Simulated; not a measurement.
**Run report: Si$_{16}$O$_{3}$, geometry relaxation (part 2 of 3)**

The same run, continued: Si$_{16}$O$_{3}$ (slab, 19 atoms in the cell); DFT PBE+D3(BJ), scalar-relativistic, plane waves, PAW, no spin polarisation; cutoff 420 eV, 2×3×1 k-mesh, Gaussian smearing of 0.05 eV. The structure derives from an entry of the Crystallography Open Database. The input holds or restrains some coordinates. It belongs to a series of runs on one base structure; here: 1 O3 a cell, donor, over a top Si site.

Geometry of the input (Å; fractional positions):
```
7.6672  0.0000  0.0000
0.0000  5.4215  0.0000
0.0000  0.0000  25.9561
Si 0.2500  0.0000  0.3082
Si 0.7500  0.0000  0.3082
Si 0.5000  0.2500  0.3082
Si 0.0000  0.2500  0.3082
Si 0.5000  0.5000  0.3821
Si 0.0000  0.5000  0.3821
Si 0.7500  0.7500  0.3821
Si 0.2500  0.7500  0.3821
Si 0.7500  0.0037  0.4564
Si 0.2500  0.0037  0.4564
Si 0.0000  0.2463  0.4564
Si 0.5000  0.2463  0.4564
Si 0.0000  0.5081  0.5263
Si 0.5000  0.5081  0.5263
Si 0.2500  0.7419  0.5263
Si 0.7500  0.7419  0.5263
O  -0.0302  0.4407  0.7106
O  0.0302  0.5754  0.6702
O  0.0000  0.5081  0.6257
```

## The program's output, continued
```
relax step  24: F+E_penalty+E_count = -11864.77071484 eV  Δ(F+E_penalty+E_count) = -3.491e-2 eV  max|allowed force component| = 2.542e-1 eV/Å  Δτ_max = 0.1952 Å  (13 SCF iters, dr2 threshold 3.00e-5 eV, accepted)
SCF 25 converged in 15 iterations: F = -11864.852794 eV  dr2 = 3.92e-5
relax step  25: F+E_penalty+E_count = -11864.85279420 eV  Δ(F+E_penalty+E_count) = -8.208e-2 eV  max|allowed force component| = 4.124e-1 eV/Å  Δτ_max = 0.1956 Å  (15 SCF iters, dr2 threshold 6.46e-5 eV, accepted)
SCF 26 converged in 13 iterations: F = -11864.992554 eV  dr2 = 1.77e-5
relax step  26: F+E_penalty+E_count = -11864.99255404 eV  Δ(F+E_penalty+E_count) = -1.398e-1 eV  max|allowed force component| = 4.883e-1 eV/Å  Δτ_max = 0.1936 Å  (13 SCF iters, dr2 threshold 1.00e-4 eV, accepted)
SCF 27 converged in 12 iterations: F = -11865.144115 eV  dr2 = 2.31e-5
relax step  27: F+E_penalty+E_count = -11865.14411474 eV  Δ(F+E_penalty+E_count) = -1.516e-1 eV  max|allowed force component| = 4.081e-1 eV/Å  Δτ_max = 0.1984 Å  (12 SCF iters, dr2 threshold 1.00e-4 eV, accepted)
SCF 28 converged in 12 iterations: F = -11865.307520 eV  dr2 = 1.88e-5
relax step  28: F+E_penalty+E_count = -11865.30752016 eV  Δ(F+E_penalty+E_count) = -1.634e-1 eV  max|allowed force component| = 6.625e-1 eV/Å  Δτ_max = 0.1950 Å  (12 SCF iters, dr2 threshold 1.00e-4 eV, accepted)
SCF 29 converged in 12 iterations: F = -11865.501239 eV  dr2 = 2.76e-5
relax step  29: F+E_penalty+E_count = -11865.50123923 eV  Δ(F+E_penalty+E_count) = -1.937e-1 eV  max|allowed force component| = 5.346e-1 eV/Å  Δτ_max = 0.1949 Å  (12 SCF iters, dr2 threshold 1.00e-4 eV, accepted)
SCF 30 converged in 15 iterations: F = -11865.564627 eV  dr2 = 7.02e-6
relax step  30: F+E_penalty+E_count = -11865.56462686 eV  Δ(F+E_penalty+E_count) = -6.339e-2 eV  max|allowed force component| = 1.272e0 eV/Å  Δτ_max = 0.1947 Å  (15 SCF iters, dr2 threshold 1.00e-4 eV, accepted)
SCF 31 converged in 12 iterations: F = -11865.671079 eV  dr2 = 3.61e-5
relax step  31: F+E_penalty+E_count = -11865.67107900 eV  Δ(F+E_penalty+E_count) = -1.065e-1 eV  max|allowed force component| = 8.730e-1 eV/Å  Δτ_max = 0.1904 Å  (12 SCF iters, dr2 threshold 1.00e-4 eV, accepted)
SCF 32 converged in 12 iterations: F = -11865.762174 eV  dr2 = 8.00e-5
relax step  32: F+E_penalty+E_count = -11865.76217375 eV  Δ(F+E_penalty+E_count) = -9.109e-2 eV  max|allowed force component| = 4.203e-1 eV/Å  Δτ_max = 0.1946 Å  (12 SCF iters, dr2 threshold 1.00e-4 eV, accepted)
SCF 33 converged in 12 iterations: F = -11865.865153 eV  dr2 = 1.62e-5
relax step  33: F+E_penalty+E_count = -11865.86515338 eV  Δ(F+E_penalty+E_count) = -1.030e-1 eV  max|allowed force component| = 3.776e-1 eV/Å  Δτ_max = 0.1952 Å  (12 SCF iters, dr2 threshold 4.09e-5 eV, accepted)
SCF 34 converged in 13 iterations: F = -11865.975591 eV  dr2 = 2.44e-5
relax step  34: F+E_penalty+E_count = -11865.97559104 eV  Δ(F+E_penalty+E_count) = -1.104e-1 eV  max|allowed force component| = 4.891e-1 eV/Å  Δτ_max = 0.1953 Å  (13 SCF iters, dr2 threshold 3.30e-5 eV, accepted)
SCF 35 converged in 13 iterations: F = -11866.082477 eV  dr2 = 5.34e-6
relax step  35: F+E_penalty+E_count = -11866.08247655 eV  Δ(F+E_penalty+E_count) = -1.069e-1 eV  max|allowed force component| = 4.980e-1 eV/Å  Δτ_max = 0.1933 Å  (13 SCF iters, dr2 threshold 1.00e-4 eV, accepted)
SCF 36 converged in 12 iterations: F = -11866.183524 eV  dr2 = 6.97e-5
relax step  36: F+E_penalty+E_count = -11866.18352423 eV  Δ(F+E_penalty+E_count) = -1.010e-1 eV  max|allowed force component| = 4.449e-1 eV/Å  Δτ_max = 0.1985 Å  (12 SCF iters, dr2 threshold 1.00e-4 eV, accepted)
SCF 37 converged in 7 iterations: F = -11866.272108 eV  dr2 = 3.21e-5
relax step  37: F+E_penalty+E_count = -11866.27210814 eV  Δ(F+E_penalty+E_count) = -8.858e-2 eV  max|allowed force component| = 3.052e-1 eV/Å  Δτ_max = 0.1908 Å  (7 SCF iters, dr2 threshold 1.00e-4 eV, accepted)
SCF 38 converged in 10 iterations: F = -11866.434729 eV  dr2 = 2.27e-5
relax step  38: F+E_penalty+E_count = -11866.43472945 eV  Δ(F+E_penalty+E_count) = -1.626e-1 eV  max|allowed force component| = 5.342e-1 eV/Å  Δτ_max = 0.1951 Å  (10 SCF iters, dr2 threshold 4.39e-5 eV, accepted)
SCF 39 converged in 8 iterations: F = -11866.769424 eV  dr2 = 6.82e-5
relax step  39: F+E_penalty+E_count = -11866.76942361 eV  Δ(F+E_penalty+E_count) = -3.347e-1 eV  max|allowed force component| = 1.115e0 eV/Å  Δτ_max = 0.1965 Å  (8 SCF iters, dr2 threshold 1.00e-4 eV, accepted)
SCF 40 converged in 6 iterations: F = -11867.397991 eV  dr2 = 2.87e-5
relax step  40: F+E_penalty+E_count = -11867.39799093 eV  Δ(F+E_penalty+E_count) = -6.286e-1 eV  max|allowed force component| = 1.388e0 eV/Å  Δτ_max = 0.1961 Å  (6 SCF iters, dr2 threshold 1.00e-4 eV, accepted)
SCF 41 converged in 6 iterations: F = -11867.792816 eV  dr2 = 6.80e-5
relax step  41: F+E_penalty+E_count = -11867.79281555 eV  Δ(F+E_penalty+E_count) = -3.948e-1 eV  max|allowed force component| = 1.174e0 eV/Å  Δτ_max = 0.1946 Å  (6 SCF iters, dr2 threshold 1.00e-4 eV, accepted)
SCF 42 converged in 7 iterations: F = -11868.030239 eV  dr2 = 2.36e-5
relax step  42: F+E_penalty+E_count = -11868.03023925 eV  Δ(F+E_penalty+E_count) = -2.374e-1 eV  max|allowed force component| = 1.141e0 eV/Å  Δτ_max = 0.1951 Å  (7 SCF iters, dr2 threshold 1.00e-4 eV, accepted)
SCF 43 converged in 7 iterations: F = -11868.367430 eV  dr2 = 5.63e-5
relax step  43: F+E_penalty+E_count = -11868.36743019 eV  Δ(F+E_penalty+E_count) = -3.372e-1 eV  max|allowed force component| = 8.021e-1 eV/Å  Δτ_max = 0.1947 Å  (7 SCF iters, dr2 threshold 1.00e-4 eV, accepted)
SCF 44 converged in 7 iterations: F = -11868.508141 eV  dr2 = 3.06e-5
relax step  44: F+E_penalty+E_count = -11868.50814095 eV  Δ(F+E_penalty+E_count) = -1.407e-1 eV  max|allowed force component| = 1.295e0 eV/Å  Δτ_max = 0.1949 Å  (7 SCF iters, dr2 threshold 1.00e-4 eV, accepted)
SCF 45 converged in 8 iterations: F = -11868.647031 eV  dr2 = 3.36e-5
relax step  45: F+E_penalty+E_count = -11868.64703129 eV  Δ(F+E_penalty+E_count) = -1.389e-1 eV  max|allowed force component| = 3.210e-1 eV/Å  Δτ_max = 0.1949 Å  (8 SCF iters, dr2 threshold 1.00e-4 eV, accepted)
SCF 46 converged in 10 iterations: F = -11868.732286 eV  dr2 = 4.05e-6
relax step  46: F+E_penalty+E_count = -11868.73228555 eV  Δ(F+E_penalty+E_count) = -8.525e-2 eV  max|allowed force component| = 2.068e-1 eV/Å  Δτ_max = 0.2000 Å  (10 SCF iters, dr2 threshold 6.44e-6 eV, accepted)
SCF 47 converged in 11 iterations: F = -11868.812579 eV  dr2 = 5.49e-7
relax step  47: F+E_penalty+E_count = -11868.81257855 eV  Δ(F+E_penalty+E_count) = -8.029e-2 eV  max|allowed force component| = 2.368e-1 eV/Å  Δτ_max = 0.1957 Å  (11 SCF iters, dr2 threshold 2.67e-6 eV, accepted)
SCF 48 converged in 8 iterations: F = -11868.899843 eV  dr2 = 8.37e-6
relax step  48: F+E_penalty+E_count = -11868.89984333 eV  Δ(F+E_penalty+E_count) = -8.726e-2 eV  max|allowed force component| = 2.993e-1 eV/Å  Δτ_max = 0.1982 Å  (8 SCF iters, dr2 threshold 2.33e-5 eV, accepted)
SCF 49 converged in 6 iterations: F = -11868.943979 eV  dr2 = 6.44e-5
relax step  49: F+E_penalty+E_count = -11868.94397928 eV  Δ(F+E_penalty+E_count) = -4.414e-2 eV  max|allowed force component| = 2.268e-1 eV/Å  Δτ_max = 0.1983 Å  (6 SCF iters, dr2 threshold 8.96e-5 eV, accepted)
SCF 50 converged in 7 iterations: F = -11868.973669 eV  dr2 = 2.06e-5
relax step  50: F+E_penalty+E_count = -11868.97366924 eV  Δ(F+E_penalty+E_count) = -2.969e-2 eV  max|allowed force component| = 3.099e-1 eV/Å  Δτ_max = 0.1853 Å  (7 SCF iters, dr2 threshold 2.95e-5 eV, accepted)
SCF 51 converged in 5 iterations: F = -11868.987037 eV  dr2 = 3.29e-5
relax step  51: F+E_penalty+E_count = -11868.98703735 eV  Δ(F+E_penalty+E_count) = -1.337e-2 eV  max|allowed force component| = 1.678e-1 eV/Å  Δτ_max = 0.1134 Å  (5 SCF iters, dr2 threshold 5.51e-5 eV, accepted)
SCF 52 converged in 8 iterations: F = -11868.952461 eV  dr2 = 3.03e-6
relax step  52: F+E_penalty+E_count = -11868.95246121 eV  Δ(F+E_penalty+E_count) = +3.458e-2 eV  max|allowed force component| = 3.132e-1 eV/Å  Δτ_max = 0.1240 Å  (8 SCF iters, dr2 threshold 8.25e-6 eV, rejected (line search))
SCF 53 converged in 10 iterations: F = -11868.991262 eV  dr2 = 4.05e-8
relax step  53: F+E_penalty+E_count = -11868.99126212 eV  Δ(F+E_penalty+E_count) = -4.225e-3 eV  max|allowed force component| = 5.510e-2 eV/Å  Δτ_max = 0.0383 Å  (10 SCF iters, accepted)
SCF 54 converged in 8 iterations: F = -11868.991883 eV  dr2 = 2.48e-8
relax step  54: F+E_penalty+E_count = -11868.99188297 eV  Δ(F+E_penalty+E_count) = -6.208e-4 eV  max|allowed force component| = 5.365e-2 eV/Å  Δτ_max = 0.0123 Å  (8 SCF iters, accepted)
SCF iter   1: F=—  HF=-11868.992411 eV  |F-HF|=—  |Δ(HF+E_count)|=         —  Δρ=1.09e-3  dr2=6.29e-3  ethr=6.90e-5  p=-0.242 e·Å  D=-4.06e-2 V/Å  ΔV_dip=1.05 eV  dr2_dipole=7.14e-4  V_vac-E_F(+/−)=5.95/4.89 eV  ⟨swp⟩=3.0  Hψ=511  notcnv=0  defer=51
efield: sawtooth ramp at fractional position 0.9894 (handed on by an earlier solve), width 0.0400; the density the first Hamiltonian is built on has a dipole p = -0.242 e·Å; the dipole correction subtracts the counter field D = -4.06e-2 V/Å, which shifts the + side's vacuum level by +1.05 eV against the − side's; the planar-averaged density in the ramp window peaks in size at 4.9e-7 e/Å³
preconditioner: auto → LDOS  [insulator: Δε(μ)=0.058 eV  Ē_g=7.547 eV  σ=0.050 eV  W_gap=0.51  n_scr=108 (ndim 8)  ℏωp=9.9 eV  f_vac=0.602  D(μ)=15.53/eV (n_scr^D=80)  ε∞_Penn≈2.7  β→1.0]
SCF iter   2: F=—  HF=-11868.991836 eV  |F-HF|=—  |Δ(HF+E_count)|=   5.75e-4  Δρ=3.23e-4  dr2=8.37e-4  ethr=7.67e-6  p=-0.240 e·Å  D=-4.03e-2 V/Å  ΔV_dip=1.05 eV  dr2_dipole=5.69e-7  V_vac-E_F(+/−)=5.94/4.89 eV  ⟨swp⟩=2.0  Hψ=428  notcnv=0  defer=51
SCF iter   3: F=—  HF=-11868.991739 eV  |F-HF|=—  |Δ(HF+E_count)|=   9.69e-5  Δρ=9.61e-5  dr2=1.31e-4  ethr=1.02e-6  p=-0.240 e·Å  D=-4.02e-2 V/Å  ΔV_dip=1.04 eV  dr2_dipole=6.99e-6  V_vac-E_F(+/−)=5.94/4.89 eV  ⟨swp⟩=2.0  Hψ=350  notcnv=0  defer=51
SCF iter   4: F=—  HF=-11868.991728 eV  |F-HF|=—  |Δ(HF+E_count)|=   1.06e-5  Δρ=2.69e-5  dr2=1.51e-5  ethr=1.60e-7  p=-0.240 e·Å  D=-4.02e-2 V/Å  ΔV_dip=1.04 eV  dr2_dipole=1.14e-6  V_vac-E_F(+/−)=5.94/4.89 eV  ⟨swp⟩=2.0  Hψ=338  notcnv=0  defer=51
SCF iter   5: F=—  HF=-11868.991783 eV  |F-HF|=—  |Δ(HF+E_count)|=   5.45e-5  Δρ=1.42e-5  dr2=6.35e-6  ethr=1.85e-8  p=-0.240 e·Å  D=-4.02e-2 V/Å  ΔV_dip=1.04 eV  dr2_dipole=2.35e-7  V_vac-E_F(+/−)=5.94/4.89 eV  ⟨swp⟩=2.5  Hψ=334  notcnv=0  defer=51
SCF iter   6: F=—  HF=-11868.991783 eV  |F-HF|=—  |Δ(HF+E_count)|=   4.84e-7  Δρ=6.92e-6  dr2=1.69e-6  ethr=7.75e-9  p=-0.240 e·Å  D=-4.02e-2 V/Å  ΔV_dip=1.04 eV  dr2_dipole=5.84e-8  V_vac-E_F(+/−)=5.94/4.89 eV  ⟨swp⟩=2.2  Hψ=256  notcnv=0  defer=51
SCF iter   7: F=—  HF=-11868.991783 eV  |F-HF|=—  |Δ(HF+E_count)|=   2.06e-7  Δρ=2.96e-6  dr2=2.75e-7  ethr=2.06e-9  p=-0.240 e·Å  D=-4.02e-2 V/Å  ΔV_dip=1.04 eV  dr2_dipole=9.55e-9  V_vac-E_F(+/−)=5.94/4.89 eV  ⟨swp⟩=2.0  Hψ=223  notcnv=0  defer=51
SCF iter   8: F=-11868.991784 eV  HF=-11868.991784 eV  |F-HF|=1.50e-8  |Δ(HF+E_count)|=   4.44e-7  Δρ=1.19e-6  dr2=5.45e-8  ethr=1.22e-10  p=-0.240 e·Å  D=-4.02e-2 V/Å  ΔV_dip=1.04 eV  dr2_dipole=7.01e-9  V_vac-E_F(+/−)=5.94/4.89 eV  ⟨swp⟩=19.5  Hψ=2163  notcnv=0
SCF 55 converged in 8 iterations: F = -11868.991784 eV  dr2 = 5.45e-8
relax step  55: F+E_penalty+E_count = -11868.99178369 eV  Δ(F+E_penalty+E_count) = +9.927e-5 eV  max|allowed force component| = 3.730e-2 eV/Å  Δτ_max = 0.0238 Å  (8 SCF iters, accepted)
```

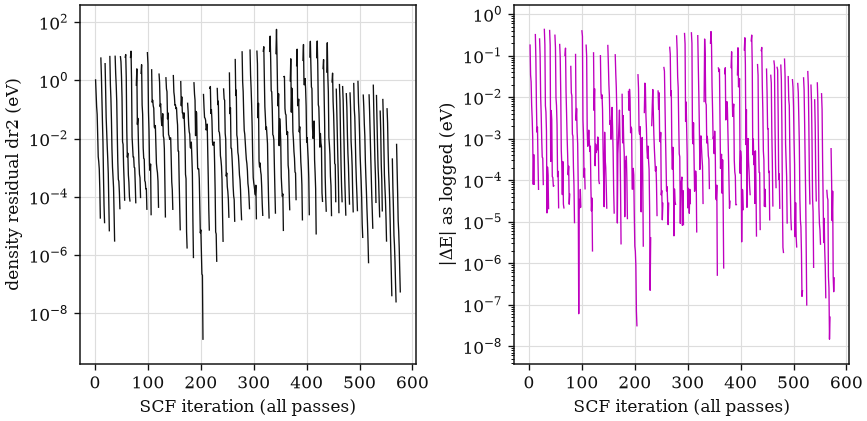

Convergence of the self-consistent field: density residual dr2 and size of the energy change against the SCF iteration. The dotted lines part the SCF passes of the relaxation: geometry steps, rejected trials and re-solves on a re-selected basis. The 55 passes take 5 to 18 iterations each, 577 in all.

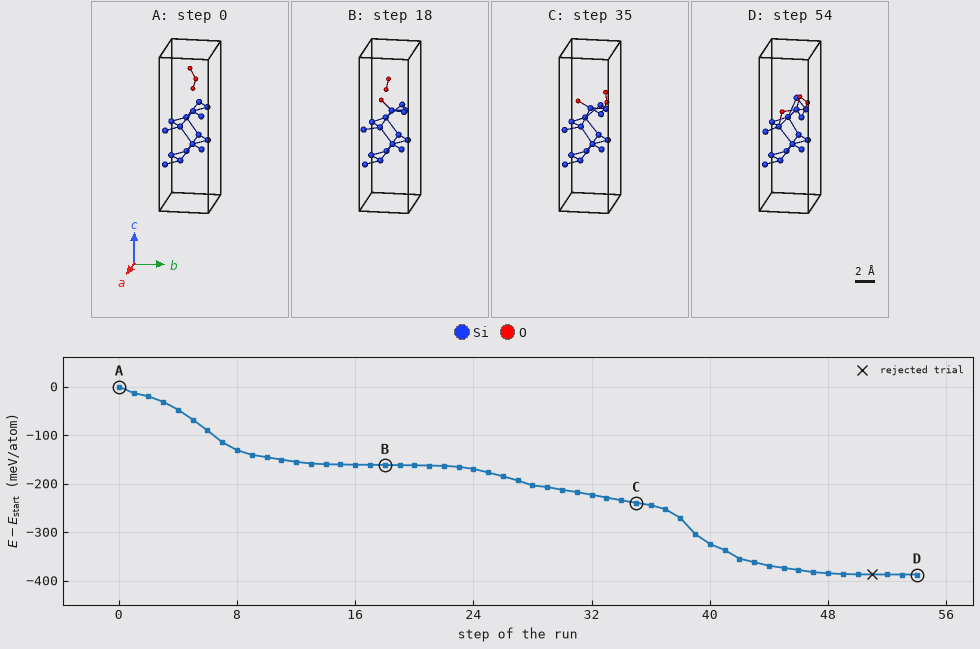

Frames of the restrained relaxation (ball-and-stick view of the cell of the calculation, with the vacuum cut short (origin shifted), seen slightly off an axis) above the curves, on which the letters mark them (the first geometry is step 0 here and step 1 in the log).

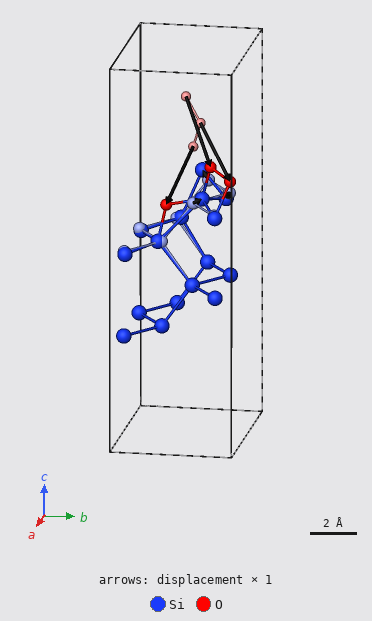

Start (faint) and end (solid) with the displacements as black arrows, at true length (ball-and-stick view of the cell of the calculation, with the vacuum cut short (origin shifted), seen slightly off an axis). Over 54 geometry steps the energy falls by 388 meV per atom. Largest force component left free by the constraints: 4 eV/Å at the start, 0.037 eV/Å at the end. The line search rejected the trial step at point 51 (counted from 0) and went back. The largest move is that of O17, 3.29 Å. By element the largest moves are O 3.29 Å, Si 0.52 Å. The cell doesn't change. Among the contacts that change: Si13–O17 4.805 → 1.720 Å, Si11–O19 4.617 → 1.707 Å, O18–O19 1.234 → 3.851 Å, Si15–O18 4.197 → 1.752 Å. New near contacts form: Si11–O19 (4.62 → 1.71 Å), Si13–O17 (4.81 → 1.72 Å), Si13–O19 (2.58 → 1.65 Å), Si15–O18 (4.20 → 1.75 Å). Near contacts open: O18–O19 (1.23 → 3.85 Å). Among the angles that change: Si12–Si14–Si16 109.9° → 84.2°, Si9–Si16–Si14 109.9° → 134.7°, Si15–Si13–Si16 113.0° → 133.9°. (Atoms are counted from 1 in the order of the input.)

```
WARN: The output density's exchange-correlation potential varies sharply where the density is thin. Do not read a vacuum level from v_tot or v_xc, or from such a field of the output density. On a cell that repeats whose density bears no net charge and no dipole along the vacuum's axis use v_es (v_loc + v_h of the components); under efield.dipole_correction with no amplitude use v_es + v_field, which holds any external_charges[].barrier, or the levels of the report's work_function block, which leave it out; under a non-zero efield.amplitude the vacuum is tilted and has no level; on a cell that repeats and bears such a dipole with no correction it is tilted too, and efield.dipole_correction with no amplitude gives each side of its ramp a level where efield: is served; in a cell that repeats whose density bears a net charge (total_charge, or a fill off its count) it is curved and has none; of a slab under crystal.periodic whose density bears no net charge use v_es, which has a level on each side, short of where the two are joined; of another it falls or rises all the way out and has none; of a slab beside external_charges read slab_vacuum_level instead, which it has where they leave it neutral. The grid or the basis barely resolves most such structure, and the values can differ between equally converged runs; as a rule a tighter scf.convergence.dr2_threshold does not remove it. Where the density itself ripples (under the LDA too) a higher basis.ecutwfc lessens it. The files hold the spikes' plane waves up to the density's cutoff. Files: v_tot_of_output_density and the like, and their columns of v_z.tsv (output.write_potential); v_xc_of_output_density and the like, and their columns of v_comp_z.tsv (output.write_potential_components). Measured: with its Gaussian average of σ = 0.25 Å subtracted twice, the exchange-correlation potential is over 0.1 eV at 171 of the grid points where the equally averaged density (valence and model cores) is under 1e-3 e/Å³, and 0.390 eV at the most among them, at an averaged density of 9.1e-4 e/Å³. The input density's (outcome.potential() and, of a run that writes arrays, v_tot and v_xc) is over 0.1 eV, so measured, at 147 points of its own thin density, 0.389 eV at the most. See output.write_potential in the manual, Limitations
SCF converged after 8 iterations
Free energy (F): -11868.991784 eV
Harris-Foulkes:  -11868.991784 eV  (|F-HF|=1.50e-8)
Internal energy: -11868.972286 eV  (E = F + TS)
E sigma→0 (E₀):  -11868.982035 eV
Entropy (-TS):   -0.019498 eV (-1.026 meV/atom)
Fermi energy:    -1.799497 eV
Dipole field:    D = -0.040127 V/Å  (p = -0.239261 e·Å, saw-weighted, corrected)
Work function:   Φ+ = 5.9352 eV   Φ− = 4.8937 eV
Levels:          The Fermi level and band energies are counted from a zero that moves with the ramp; work functions are not
--- Per-component energies (eV) ---
  E_band       = -630.174215
  E_kinetic    = 1162.407224
  E_local      = -30157.396761  (includes V_loc(G=0)·N_el)
  E_nonlocal   = 560.017616
  E_hartree    = 14486.429281
  E_xc         = -1097.305942
  E_vxc        = -1020.158295  (∫ρ·V_xc dr)
  E_paw        = -8675.059031  (= ΣΔE_a)
  E_vpaw       = -142.943189  (= ΣTr[D̂ρ^β])
  E_aug_tail   = 0.007271  (compensation charges beyond the density's cutoff)
  E_efield     = 0.004800  (sawtooth field / dipole correction)
  E_vefield    = -4.972210  (∫n·V_field dr)
  E_ewald      = 11856.290813
  E_disp       = -4.367558  (pairwise vdW)
  E_smearing   = -0.019498  (= −TS)
  E_closure    = -0.000000  (closes the sum)
  Σ components = -11868.991784   (vs F -11868.991784, Δ=0.00e0)
```

The PBE+D3(BJ) relaxation behind this (19 atoms in its input) took 22 min of wall time on 2 threads of AMD EPYC 7R43 (Zen 3), with a peak memory of 1.3 GiB. Command: `dft run input.yaml --threads 2 --pin off --max-ram 5120MiB --backend cpu --events-out ev --progress --plain --runs-dir out`. The host was shared, and the program was a development build.
